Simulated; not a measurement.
# V_Si-N_C in SiC (F-43m), charge −3, part 2 of 2

How does the lattice of SiC (F-43m) respond to V_Si-N_C at charge −3, and which states lie at the filling edge? The model is a cell of 54 host atoms with 1 site emptied and N put on another atom's site.

Plane-wave PAW DFT, r2SCAN; relaxation and single points of a defect supercell at fixed charge in a uniform background.

So far: Starting point; Geometry, r2SCAN.

## 3. Levels and charges at this geometry

Level of this step: plane-wave PAW DFT, r2SCAN; single point of a charged defect supercell on the structure relaxed with r2SCAN; PAW set soft_1.

This run also reports how far each state near the gap is spread.

Input file qm3.point/input.yaml:

```yaml
crystal:
  checkpoint: "../qm3.relax.run"
  host: checkpoint
total_charge: -3
basis:
  ecutwfc: 500
  xc_grid: 2
hamiltonian:
  xc: r2scan
  pseudopotentials: { kind: paw, paw: { folder: soft_1 } }
kpoints:
  mp_grid: { grid: [2, 2, 2], shift: [0.5, 0.5, 0.5] }
scf:
  occupations: { method: fixed }
  max_iter: 60
output:
  forces: true
  eigenvalues: true
  charged_corrections:
    epsilon: 7.06
    static_epsilon: 10.43
    defect_position: [0.375, 0.541667, 0.708333]
  eigenstates: { localisation: true }
  populations: true
checkpoint:
  read: "../qm3.relax.run"
  write: "../qm3.point.run"
  compress: false
  write_wavefunctions: false
  write_every: 100000
```

Command:

```
> dft run input.yaml --threads 4 --pin off --max-ram 7536MiB --backend cpu --events-out ev --progress --plain --runs-dir out
```

Numbers of over 12 decimals in the logs are rounded to 6 here.

Log:

```text
[...]
crystal.checkpoint: the structure is that of <dir>, a `relax` run, at its step 6: its result, under r2scan at a charge of -3 e; 53 atoms read, 0 with a starting moment; crystal.structure_sha256 for this input is
[...]
Crystal: 53 atoms, lattice volume = 558.142 Å³
Basis set: ecut = 500 eV, 14163 PW (Γ), exchange–correlation on 144×144×144 points (8 copies of the dense FFT grid, shifted against one another)
Bands: 161, of which v1, the nominal top of the filled ones, is band 108 counted from 1 (107 counted from 0)
Symmetry: 1 space group operations
[...]
k-points: 4 of 8 (time reversal used)
[...]
SCF iter   1: F=—  HF=-23524.371836 eV  |F-HF|=—  |Δ(HF+E_count)|=         —  Δρ=1.30e-6  dr2=1.26e-8  dr2_τ=1.75e-10  ethr=1.84e-11  ⟨swp⟩=3.0  Hψ=1515  notcnv=0
[...]
SCF iter   2: F=-23524.371836 eV  HF=-23524.371836 eV  |F-HF|=1.60e-9  |Δ(HF+E_count)|=   3.04e-9  Δρ=8.60e-7  dr2=5.79e-9  dr2_τ=7.54e-11  ethr=5.81e-12  ⟨swp⟩=3.0  Hψ=1125  notcnv=0
SCF 1 converged in 2 iterations: F = -23524.371836 eV  dr2 = 5.79e-9
[...]
SCF converged after 2 iterations
Free energy (F): -23524.371836 eV
[...]
Internal energy: -23524.371836 eV  (E = F + TS)
E sigma→0 (E₀):  -23524.371836 eV
Fermi energy:    10.715088 eV
[...]
--- Forces (eV/Å), atoms counted from 1 ---
  atom   1  Si     0.00527679    -0.00130255     0.00219812
  atom   2  C     -0.00112983     0.00285981     0.00155276
  [... 14 atoms left out ...]
  atom  17  Si     0.00316517    -0.00350109    -0.00497909
  atom  18  C     -0.00327865     0.00263752    -0.00463083
  [... 6 atoms left out ...]
  atom  25  Si    -0.00328955    -0.00133287    -0.00010154
  [... 3 atoms left out ...]
  atom  29  Si    -0.00080682     0.00467483    -0.00288191
  atom  30  N     -0.01254698     0.01475940    -0.00921252
  [... 2 atoms left out ...]
  atom  33  Si    -0.00442131    -0.00274409     0.00423852
  atom  34  C     -0.00813902     0.00269360     0.00017473
  atom  35  C     -0.00577989     0.00922931    -0.00417364
  [... 10 atoms left out ...]
  atom  46  Si     0.00039555    -0.00121825    -0.00490263
  [... 3 atoms left out ...]
  atom  50  Si    -0.00480242    -0.00451873     0.00362684
  [... 3 atoms left out ...]
  max |Σ_I F_I| component: 4.04e-3 eV/Å
--- Charged-cell corrections in eV (Makov–Payne, q = -3.000 e, ε = 7.060 of the electrons, 10.430 with the ions) ---
[...]
E_corr1          = +3.219717  (monopole, q²α_M/2εL)
  F Makov-Payne    = n/a  (the rows are of the electrons' constant alone; dft place-levels tells what screens the charge)
[...]
--- Band table (eV) ---
[...]
[... further k-points left out ...]
--- Löwdin populations: 53 sites ---
  site symbol       q [e]
     0     Si      2.9869
     1      C      4.9973
  [... 14 atoms left out ...]
    16     Si      2.9793
    17      C      5.0810
  [... 6 atoms left out ...]
    24     Si      2.8858
  [... 3 atoms left out ...]
    28     Si      2.8851
    29      N      5.9148
  [... 2 atoms left out ...]
    32     Si      2.9794
    33      C      5.0809
    34      C      5.0784
  [... 10 atoms left out ...]
    45     Si      2.8858
  [... 3 atoms left out ...]
    49     Si      2.9787
  [... 3 atoms left out ...]
  spilling = 0.011340 (of n_electrons = 216.000000)
```

Elapsed: 16 s, on 4 threads of Arm Neoverse V2, shared host; peak memory 2.4 GiB.

States next to the filling edge at the first k-point, on the run's own zero (eigenstates.tsv). The participation number counts the atoms that a state is spread over, of 53; bands count from 0.

| spin | band | energy (eV) | occupation | participation | largest share on | share |
| --- | --- | --- | --- | --- | --- | --- |
| both | 102 | 8.289 | 2.00 | 31.7 | C35 | 0.07 |
| both | 103 | 8.665 | 2.00 | 35.3 | C35 | 0.05 |
| both | 104 | 8.688 | 2.00 | 33.0 | C14 | 0.06 |
| both | 105 | 9.384 | 2.00 | 11.2 | N30 | 0.18 |
| both | 106 | 10.361 | 2.00 | 5.8 | C35 | 0.37 |
| both | 107 | 10.715 | 2.00 | 5.1 | C18 | 0.31 |
| both | 108 | 11.787 | 0.00 | 46.2 | Si9 | 0.03 |
| both | 109 | 11.846 | 0.00 | 47.3 | Si36 | 0.03 |
| both | 110 | 11.867 | 0.00 | 46.0 | Si19 | 0.03 |
| both | 111 | 12.582 | 0.00 | 45.3 | Si48 | 0.04 |
| both | 112 | 12.598 | 0.00 | 43.3 | Si19 | 0.04 |

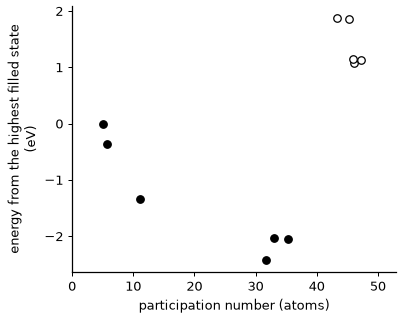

States next to the filling edge at the first k-point: energy against spread. Filled marks are occupied, open marks empty.

Under r2SCAN at the first k-point of a 2×2×2 shifted mesh, the highest filled state is spread over 5 of 53 atoms, and the lowest empty one, 1.07 eV above it, is spread over 46 of 53 atoms.

Löwdin populations of the atoms near the centre, and their excess over far atoms of the same element, which can also hold differences between inequivalent host sites (the log counts sites from 0):

| atom | distance from the centre (Å) | electrons | excess |
| --- | --- | --- | --- |
| N30 | 1.17 | 5.915 | - |
| Si46 | 2.33 | 2.886 | -0.108 |
| Si29 | 2.33 | 2.885 | -0.109 |
| Si25 | 2.33 | 2.886 | -0.108 |
| C34 | 2.48 | 5.081 | 0.080 |
| C35 | 2.48 | 5.078 | 0.077 |
| C18 | 2.48 | 5.081 | 0.080 |
| Si33 | 3.17 | 2.979 | -0.014 |

From the caveats of place-levels on the r2SCAN run of this state at a 2×2×2 shifted mesh, each cut to its opening words:

- charge −3: it parts from the run at its places by a charge that spreads by about 1.3 Å along one vector (1.3 Å or more is wide), by its potential at epsilon 7.06, taken [...]
- charge −3: a band-filling correction moves a carrier to the host's band edge, which changes its energy by -1.491 eV
- charge −3: its alignment with the host at atomic sites is doubtful: the mean over the far sites moves by +0.0864 eV from their farther parts to their nearer, more than [...]
- charge −3: the far atoms show a dipole or second moment of the defect's charge, for which the correction takes or leaves out 1.571 eV: further moments aren't read, and [...]
- charge −3: its displacements don't fall off away from the defect: farther atoms stand 0.023 Å off the host's places

## 4. What came out

- charge: −3
- total moment: none, the run has no spin polarisation
- energy gained in the first finished relaxation of this state as set up: 3.46 eV, from the randomly displaced start
- largest displacement from the ideal sites: 0.23 Å
- atoms nearest to the centre: N 1.17, Si 2.33, Si 2.33, Si 2.33, C 2.48, C 2.48, C 2.48 Å
- highest filled state at the first k-point: spread over 5 of 53 atoms
- lowest empty state at the first k-point: 1.07 eV above it, spread over 46 of 53 atoms

What this shows: At charge −3 the cell relaxes by 3.46 eV from its start (a figure that depends in part on that start) in its first finished relaxation; after the last one (r2SCAN) atoms stand up to 0.23 Å from the ideal sites; at the first k-point the highest filled state is spread over 5 of 53 atoms and the lowest empty one lies 1.07 eV above it. place-levels (r2SCAN) holds charge −3 at 0 μB (lowest) and 2 μB (0.52 eV over the lowest), and puts (−2/−3) at 1.71 eV (with band filling) (no change of the lowest state) above the valence top, with a gap of 1.71 eV. The energy fell by 3.464 eV from the randomly displaced start; against the sites as typed, N30 ends farthest off, by 0.23 Å, once the mean shift is taken out. Against a neutral run at the same places, place-levels reads the difference in charge as wide (1.34 Å where it is widest against the cell, wide from 1.31 Å); the carrier so read can be that of either run. Under r2SCAN at a 2×2×2 shifted mesh, the place-levels run that reads this state adds a band-filling term of -1.49 eV, which it does where it finds carriers beyond a band edge of the host. Limits: r2SCAN makes the gap too small and tends to spread out bound carriers.

[Logs are printed without paths, hosts, clocks, repeated set-up lines and the standing remarks that a program may print on its own settings, such as how far it seeks lower states.]

[Hosts, paths, dates, database ids (printed as entryN), source tags and the programs' standing remarks are cut or masked in the printed files.]

[A defect's name tells the site on which it was built; relaxed atoms can leave that site.]

[For some hosts the program warned that the k-mesh of the response run may be too coarse for force constants and the static dielectric constant; such warnings are not shown here.]
